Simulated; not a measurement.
**Run report: NiH$_{2}$S$_{2}$, geometry relaxation**

The run: geometry relaxation of NiH$_{2}$S$_{2}$ (Ni(SH)2). Method and program: RKS PBE0-D4/def2-TZVP.

The geometry: PBE0-D4/def2-TZVP start. Figures and captions count atoms from 1; the log counts them from 0 in places.

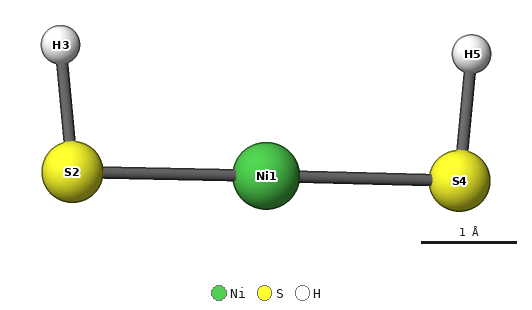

Fig. 1: The input geometry (ball-and-stick view, seen at an oblique angle; atoms are numbered from 1 in the order of the input). Sticks mark near contacts. Bond lengths as drawn: H–S 1.35 Å and Ni–S 2.14 Å.

**The input**
```yaml
crystal:
  periodic: [false, false, false]
  atoms:
    - {symbol: Ni, position_ang: [0.235333, -0.477302, -0.009729]}
    - {symbol: S, position_ang: [0.573062, -0.357974, 2.103470]}
    - {symbol: H, position_ang: [0.001698, 0.851133, 2.254743]}
    - {symbol: S, position_ang: [-0.109989, -0.610435, -2.120833]}
    - {symbol: H, position_ang: [-0.700093, 0.594568, -2.227651]}
basis:
  gaussian: {orbitals: def2-TZVP}
hamiltonian: {xc: pbe0, dispersion: d4}
scf: {lower_state_search: "off"}
output: {orbitals: {seedname: orbitals}}
relax: {f_tol: 0.02, max_steps: 100}
```

Machine: 4 threads of Arm Neoverse V2, 23 GiB of memory available, shared host.

Launched with:
```bash
dft run in.yaml --threads 4 --pin off --events-out ev --progress --plain --max-ram 3916MiB
```

**Log**
```
Functional definition: PBE0
  name "PBE0"
  cite "Adamo & Barone, J. Chem. Phys. 110, 6158 (1999) doi:10.1063/1.478522"
  cite "Perdew, Burke & Ernzerhof, Phys. Rev. Lett. 77, 3865 (1996) doi:10.1103/PhysRevLett.77.3865"
  parent pbe
  parameter a = 0.25
  parameter kappa = 0.804
  parameter beta = 0.06672455060314922
  exchange = (1 - a)*pbe_x(kappa = kappa, mu = beta*pi^2/3) + a*exact_x
  correlation = pbe_c(beta = beta)
these checks for a lower state are left out or cut short: stability, starts, cluster_reference, orbital_swaps, neighbouring_geometries, increment
1168 factors; their error is unknown
mean field evaluation 1: about -62717.7303 eV, gradient 1.2e2 eV
mean field evaluation 2: about -61943.1427 eV, gradient 4.8e2 eV
mean field evaluation 4: about -62717.0970 eV, gradient 1.1e2 eV
mean field evaluation 8: about -62734.1203 eV, gradient 1.6e-1 eV
mean field -62734.12029636 eV, -2305.4363981774 hartree, gradient 1.2e-6 eV, S^2 0.000000; 0 other end points of the search recorded, 0 dependent functions left out
the calculation of the forces begins
reference -62734.12032289 eV, -2305.4363991520 hartree; 31, 31 occupied and 100, 100 virtual orbitals, 1168 factors
relax step   1: F+E_penalty+E_count = -62734.21533787 eV  Δ(F+E_penalty+E_count) = +0.000e0 eV  max|allowed force component| = 1.026e0 eV/Å  Δτ_max = 0.0000 Å  (47 SCF iters, accepted)
these checks for a lower state are left out or cut short: stability, starts, cluster_reference, orbital_swaps, neighbouring_geometries, increment
1168 factors; their error is unknown
mean field evaluation 16: about -62734.1973 eV, gradient 2.6e-4 eV
mean field -62734.19730535 eV, -2305.4392282052 hartree, gradient 2.1e-6 eV, S^2 0.000000; 0 other end points of the search recorded, 0 dependent functions left out
[... from here on the field's lines of each further geometry are left out, up to the last ...]
relax step   2: F+E_penalty+E_count = -62734.29426575 eV  Δ(F+E_penalty+E_count) = -7.893e-2 eV  max|allowed force component| = 4.176e-1 eV/Å  Δτ_max = 0.0542 Å  (35 SCF iters, accepted)
relax step   3: F+E_penalty+E_count = -62734.30605461 eV  Δ(F+E_penalty+E_count) = -1.179e-2 eV  max|allowed force component| = 1.007e-1 eV/Å  Δτ_max = 0.0356 Å  (36 SCF iters, accepted)
relax step   4: F+E_penalty+E_count = -62734.30688464 eV  Δ(F+E_penalty+E_count) = -8.300e-4 eV  max|allowed force component| = 8.675e-3 eV/Å  Δτ_max = 0.0097 Å  (39 SCF iters, accepted)
relax step   5: F+E_penalty+E_count = -62734.30697318 eV  Δ(F+E_penalty+E_count) = -8.854e-5 eV  max|allowed force component| = 1.013e-2 eV/Å  Δτ_max = 0.0050 Å  (36 SCF iters, accepted)
relax step   6: F+E_penalty+E_count = -62734.30726955 eV  Δ(F+E_penalty+E_count) = -2.964e-4 eV  max|allowed force component| = 2.506e-2 eV/Å  Δτ_max = 0.0141 Å  (37 SCF iters, accepted)
relax step   7: F+E_penalty+E_count = -62734.30039276 eV  Δ(F+E_penalty+E_count) = +6.877e-3 eV  max|allowed force component| = 4.962e-1 eV/Å  Δτ_max = 0.1951 Å  (50 SCF iters, rejected (line search))
relax step   8: F+E_penalty+E_count = -62734.31076908 eV  Δ(F+E_penalty+E_count) = -3.500e-3 eV  max|allowed force component| = 1.211e-1 eV/Å  Δτ_max = 0.0954 Å  (44 SCF iters, accepted)
relax step   9: F+E_penalty+E_count = -62734.31739222 eV  Δ(F+E_penalty+E_count) = -6.623e-3 eV  max|allowed force component| = 3.305e-1 eV/Å  Δτ_max = 0.0967 Å  (41 SCF iters, accepted)
relax step  10: F+E_penalty+E_count = -62734.33311089 eV  Δ(F+E_penalty+E_count) = -1.572e-2 eV  max|allowed force component| = 5.849e-1 eV/Å  Δτ_max = 0.1293 Å  (39 SCF iters, accepted)
relax step  11: F+E_penalty+E_count = -62734.38058641 eV  Δ(F+E_penalty+E_count) = -4.748e-2 eV  max|allowed force component| = 6.540e-1 eV/Å  Δτ_max = 0.1590 Å  (39 SCF iters, accepted)
relax step  12: F+E_penalty+E_count = -62734.45802826 eV  Δ(F+E_penalty+E_count) = -7.744e-2 eV  max|allowed force component| = 6.650e-1 eV/Å  Δτ_max = 0.1948 Å  (34 SCF iters, accepted)
relax step  13: F+E_penalty+E_count = -62734.51493721 eV  Δ(F+E_penalty+E_count) = -5.691e-2 eV  max|allowed force component| = 5.008e-1 eV/Å  Δτ_max = 0.1945 Å  (38 SCF iters, accepted)
relax step  14: F+E_penalty+E_count = -62734.53582508 eV  Δ(F+E_penalty+E_count) = -2.089e-2 eV  max|allowed force component| = 1.369e-1 eV/Å  Δτ_max = 0.1269 Å  (31 SCF iters, accepted)
relax step  15: F+E_penalty+E_count = -62734.53733895 eV  Δ(F+E_penalty+E_count) = -1.514e-3 eV  max|allowed force component| = 2.190e-2 eV/Å  Δτ_max = 0.0313 Å  (32 SCF iters, accepted)
the calculation of the forces begins
reference -62734.42769725 eV, -2305.4476949518 hartree; 31, 31 occupied and 100, 100 virtual orbitals, 1168 factors
relax step  16: F+E_penalty+E_count = -62734.53756000 eV  Δ(F+E_penalty+E_count) = -2.211e-4 eV  max|allowed force component| = 2.055e-2 eV/Å  Δτ_max = 0.0269 Å  (33 SCF iters, accepted)
these checks for a lower state are left out or cut short: stability, starts, cluster_reference, orbital_swaps, neighbouring_geometries, increment
1168 factors; their error is unknown
mean field evaluation 128: about -62734.4279 eV, gradient 1.3e-1 eV
mean field -62734.42786792 eV, -2305.4477012237 hartree, gradient 9.1e-7 eV, S^2 0.000000; 0 other end points of the search recorded, 0 dependent functions left out
the calculation of the forces begins
reference -62734.42789399 eV, -2305.4477021815 hartree; 31, 31 occupied and 100, 100 virtual orbitals, 1168 factors
relax step  17: F+E_penalty+E_count = -62734.53772491 eV  Δ(F+E_penalty+E_count) = -1.649e-4 eV  max|allowed force component| = 5.260e-3 eV/Å  Δτ_max = 0.0098 Å  (32 SCF iters, accepted)
```

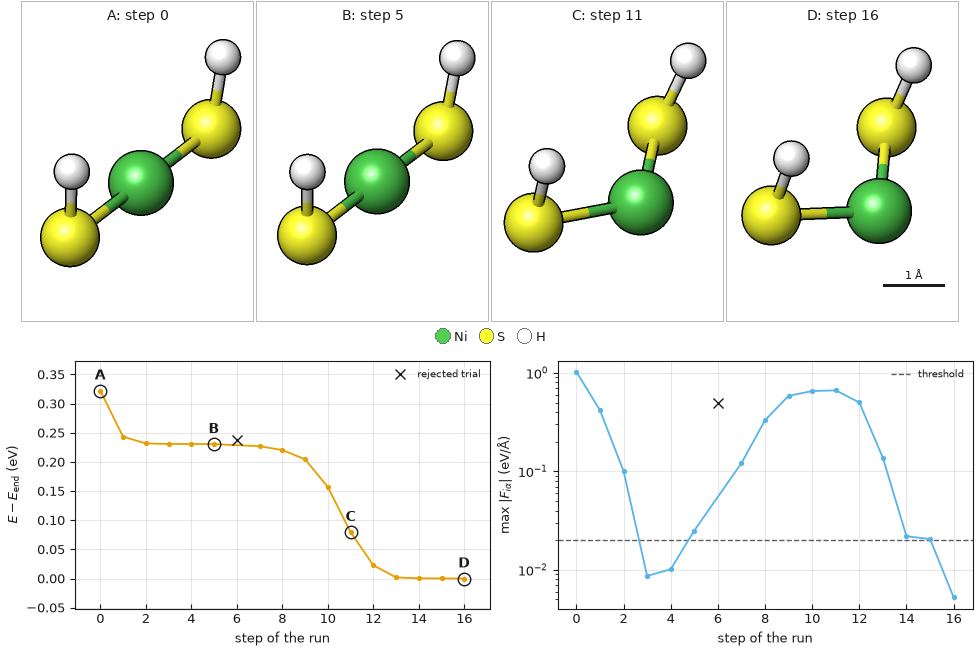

Fig. 2: Frames of the relaxation (ball-and-stick view, seen at a tilt) above the curves, on which the letters mark them (the first geometry is step 0 here and step 1 in the log).

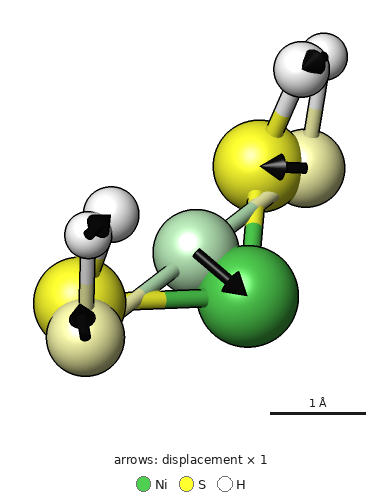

Fig. 3: Start (faint) and end (solid) with the displacements as black arrows, at true length (ball-and-stick view, seen at a tilt). The two geometries are laid on each other by the best rigid fit. After 16 geometry steps the energy has fallen by 0.322 eV. Largest force component: 1 eV/Å at the start, 0.0053 eV/Å at the end. The line search rejected the trial step at point 6 (counted from 0) and went back. The largest move after the best rigid fit is that of Ni1, 0.73 Å. By element the largest moves are Ni 0.73 Å, S 0.53 Å, H 0.43 Å. Among the contacts that change: Ni1–S2 2.143 → 2.046 Å. Among the angles that change: S2–Ni1–S4 179.6° → 116.5°. (Atoms are counted from 1 in the order of the input.)

```
Total energy: -62734.53775097 eV, -2305.4517393513 hartree
Atom 0 at     0.983869    -0.336610    -0.136125 Å, force    -0.001165     0.001371    -0.005260 eV/Å
Atom 1 at     0.219767    -0.460102     1.757785 Å, force    -0.003067     0.004116     0.000621 eV/Å
Atom 2 at    -0.149177     0.834524     1.845824 Å, force     0.001508    -0.003513     0.001624 eV/Å
Atom 3 at    -0.326673    -0.660124    -1.674055 Å, force     0.000450    -0.000084     0.000487 eV/Å
Atom 4 at    -0.727775     0.622302    -1.793430 Å, force     0.002273    -0.001889     0.002527 eV/Å
Dipole moment:     0.232228     0.370664    -0.058590 e Å
Checks for a lower state left out: stability, starts, cluster_reference, orbital_swaps, neighbouring_geometries, increment
```

**Trajectory as extended XYZ (Å, eV, eV/Å), 17 frames, from step=1 to step=17**
```
5
Properties=species:S:1:pos:R:3:forces:R:3 step=1 energy=-62734.21534
Ni    0.2353   -0.4773   -0.0097   -0.0197   0.0365   0.0016
S     0.5731   -0.3580    2.1035   -0.1434  -0.1266  -1.0263
H     0.0017    0.8511    2.2547   -0.0126   0.0468   0.0024
S    -0.1100   -0.6104   -2.1208    0.2028   0.0075   1.0237
H    -0.7001    0.5946   -2.2277   -0.0271   0.0359  -0.0014
5
Properties=species:S:1:pos:R:3:forces:R:3 step=2 energy=-62734.29427
Ni    0.2309   -0.4663   -0.0095    0.0041  -0.0018  -0.0003
S     0.5579   -0.3678    2.0525   -0.0490  -0.0528  -0.4176
H     0.0042    0.8497    2.2134   -0.0153   0.0310   0.0216
S    -0.0929   -0.6063   -2.0695    0.0745  -0.0067   0.4166
H    -0.7000    0.5906   -2.1869   -0.0142   0.0304  -0.0202
5
Properties=species:S:1:pos:R:3:forces:R:3 step=3 energy=-62734.30606
Ni    0.2289   -0.4580   -0.0097   -0.0078   0.0385  -0.0012
S     0.5581   -0.3680    2.0172    0.0087  -0.0084   0.1007
H     0.0003    0.8442    2.2175    0.0098  -0.0055  -0.0059
S    -0.0940   -0.6084   -2.0340   -0.0091  -0.0131  -0.0993
H    -0.6933    0.5903   -2.1911   -0.0015  -0.0115   0.0058
5
Properties=species:S:1:pos:R:3:forces:R:3 step=4 energy=-62734.30688
Ni    0.2274   -0.4512   -0.0098    0.0074   0.0087  -0.0013
S     0.5532   -0.3723    2.0245   -0.0021  -0.0003  -0.0050
H     0.0073    0.8455    2.2216   -0.0015  -0.0041   0.0041
S    -0.0892   -0.6078   -2.0411   -0.0075  -0.0032   0.0066
H    -0.6988    0.5857   -2.1952    0.0037  -0.0012  -0.0043
5
Properties=species:S:1:pos:R:3:forces:R:3 step=5 energy=-62734.30697
Ni    0.2281   -0.4481   -0.0101    0.0101   0.0083  -0.0022
S     0.5545   -0.3720    2.0244   -0.0070  -0.0025  -0.0053
H     0.0065    0.8440    2.2262    0.0012  -0.0018   0.0017
S    -0.0920   -0.6095   -2.0406   -0.0047  -0.0017   0.0074
H    -0.6972    0.5855   -2.1999    0.0004  -0.0022  -0.0017
5
Properties=species:S:1:pos:R:3:forces:R:3 step=6 energy=-62734.30727
Ni    0.2349   -0.4359   -0.0119    0.0251   0.0074  -0.0059
S     0.5522   -0.3743    2.0244   -0.0177  -0.0043  -0.0004
H     0.0075    0.8409    2.2391    0.0036   0.0001  -0.0038
S    -0.0987   -0.6139   -2.0387   -0.0086   0.0017   0.0055
H    -0.6959    0.5831   -2.2130   -0.0024  -0.0049   0.0046
5
Properties=species:S:1:pos:R:3:forces:R:3 step=7 energy=-62734.30039 accepted=F
Ni    0.3489   -0.2798   -0.0388    0.1173  -0.1256  -0.1102
S     0.5073   -0.4086    2.0283   -0.2292   0.2482  -0.1643
H     0.0193    0.8058    2.3923    0.0976  -0.2126  -0.1349
S    -0.1923   -0.6715   -2.0146   -0.0919   0.4962   0.2077
H    -0.6831    0.5541   -2.3672    0.1062  -0.4061   0.2017
5
Properties=species:S:1:pos:R:3:forces:R:3 step=8 energy=-62734.31077
Ni    0.2931   -0.3615   -0.0253    0.1075  -0.0132  -0.0464
S     0.5278   -0.3917    2.0267   -0.1080   0.0465  -0.0412
H     0.0137    0.8251    2.3098    0.0319  -0.0474  -0.0470
S    -0.1435   -0.6411   -2.0271   -0.0534   0.1211   0.0718
H    -0.6911    0.5692   -2.2840    0.0220  -0.1070   0.0627
5
Properties=species:S:1:pos:R:3:forces:R:3 step=9 energy=-62734.31739
Ni    0.3695   -0.3043   -0.0410    0.1187  -0.0531  -0.0867
S     0.4942   -0.4086    2.0267   -0.1837   0.1574  -0.1488
H     0.0153    0.8158    2.3563    0.0653  -0.1523  -0.1083
S    -0.1880   -0.6635   -2.0124   -0.0792   0.3305   0.1930
H    -0.6910    0.5607   -2.3295    0.0788  -0.2825   0.1508
5
Properties=species:S:1:pos:R:3:forces:R:3 step=10 energy=-62734.33311
Ni    0.4929   -0.2724   -0.0626   -0.0102  -0.1039  -0.1217
S     0.4475   -0.4241    2.0197   -0.2076   0.2657  -0.3503
H    -0.0019    0.8144    2.3570    0.0961  -0.2579  -0.1698
S    -0.2434   -0.6831   -1.9866   -0.0221   0.5849   0.3967
H    -0.6950    0.5651   -2.3275    0.1439  -0.4888   0.2450
5
Properties=species:S:1:pos:R:3:forces:R:3 step=11 energy=-62734.38059
Ni    0.6500   -0.2716   -0.0873   -0.2376  -0.1560  -0.0904
S     0.3796   -0.4419    1.9875   -0.1198   0.3096  -0.5537
H    -0.0348    0.8238    2.2665    0.0890  -0.2902  -0.1565
S    -0.2844   -0.6900   -1.9362    0.1092   0.6540   0.5871
H    -0.7104    0.5797   -2.2305    0.1592  -0.5174   0.2136
5
Properties=species:S:1:pos:R:3:forces:R:3 step=12 energy=-62734.45803
Ni    0.8423   -0.2833   -0.1160   -0.5296  -0.1820   0.0093
S     0.2966   -0.4579    1.9056    0.0665   0.2157  -0.6650
H    -0.0885    0.8270    2.0980    0.0512  -0.1705  -0.0818
S    -0.3319   -0.6823   -1.8237    0.3460   0.3559   0.6226
H    -0.7184    0.5966   -2.0639    0.0659  -0.2192   0.1150
5
Properties=species:S:1:pos:R:3:forces:R:3 step=13 energy=-62734.51494
Ni    0.9682   -0.3220   -0.1377   -0.5008  -0.0988   0.0828
S     0.2281   -0.4584    1.8052    0.1611   0.0593  -0.4602
H    -0.1308    0.8369    1.9324    0.0169  -0.0466  -0.0478
S    -0.3319   -0.6699   -1.7293    0.2862   0.1780   0.3977
H    -0.7336    0.6134   -1.8707    0.0366  -0.0919   0.0275
5
Properties=species:S:1:pos:R:3:forces:R:3 step=14 energy=-62734.53582
Ni    1.0082   -0.3394   -0.1381   -0.1293  -0.0370   0.0567
S     0.2154   -0.4633    1.7540    0.0549   0.0526  -0.1369
H    -0.1613    0.8316    1.8094    0.0036  -0.0225   0.0307
S    -0.3353   -0.6578   -1.6557    0.0630   0.0312   0.0412
H    -0.7270    0.6289   -1.7696    0.0077  -0.0242   0.0084
5
Properties=species:S:1:pos:R:3:forces:R:3 step=15 energy=-62734.53734
Ni    0.9922   -0.3448   -0.1398    0.0060   0.0143   0.0131
S     0.2111   -0.4573    1.7476   -0.0028   0.0051   0.0203
H    -0.1507    0.8400    1.8376    0.0093  -0.0214  -0.0154
S    -0.3196   -0.6597   -1.6767   -0.0209   0.0219  -0.0030
H    -0.7330    0.6218   -1.7687    0.0083  -0.0198  -0.0151
5
Properties=species:S:1:pos:R:3:forces:R:3 step=16 energy=-62734.53756
Ni    0.9797   -0.3278   -0.1372    0.0092  -0.0206   0.0034
S     0.2155   -0.4626    1.7559    0.0054   0.0107  -0.0020
H    -0.1435    0.8344    1.8498   -0.0075  -0.0023   0.0050
S    -0.3277   -0.6639   -1.6745    0.0043   0.0116   0.0024
H    -0.7240    0.6199   -1.7940   -0.0114   0.0005  -0.0088
5
Properties=species:S:1:pos:R:3:forces:R:3 step=17 energy=-62734.53773
Ni    0.9839   -0.3366   -0.1361   -0.0012   0.0014  -0.0053
S     0.2198   -0.4601    1.7578   -0.0031   0.0041   0.0006
H    -0.1492    0.8345    1.8458    0.0015  -0.0035   0.0016
S    -0.3267   -0.6601   -1.6741    0.0004  -0.0001   0.0005
H    -0.7278    0.6223   -1.7934    0.0023  -0.0019   0.0025
```

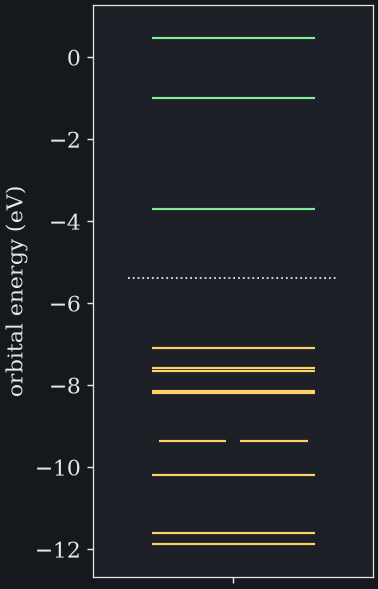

Fig. 4: Orbital energies near the frontier; the dotted line parts filled from empty levels, and levels within 0.02 eV of each other stand side by side. Highest filled −7.09 eV, lowest empty −3.69 eV, 3.40 eV apart.

**Results in brief**

| quantity | value |
| --- | --- |
| outcome | converged |
| total energy | −62734.5378 eV |
| mean-field energy | −62734.4279 eV |
| dispersion energy | −0.1099 eV |
| HOMO | −7.09 eV |
| LUMO | −3.69 eV |
| largest force (length of the vector) at the end | 0.006 eV/Å |
| dipole moment | 2.12 D |
| wall time | 23 s (CPU time 85 s) |
| peak memory | 0.35 GiB |
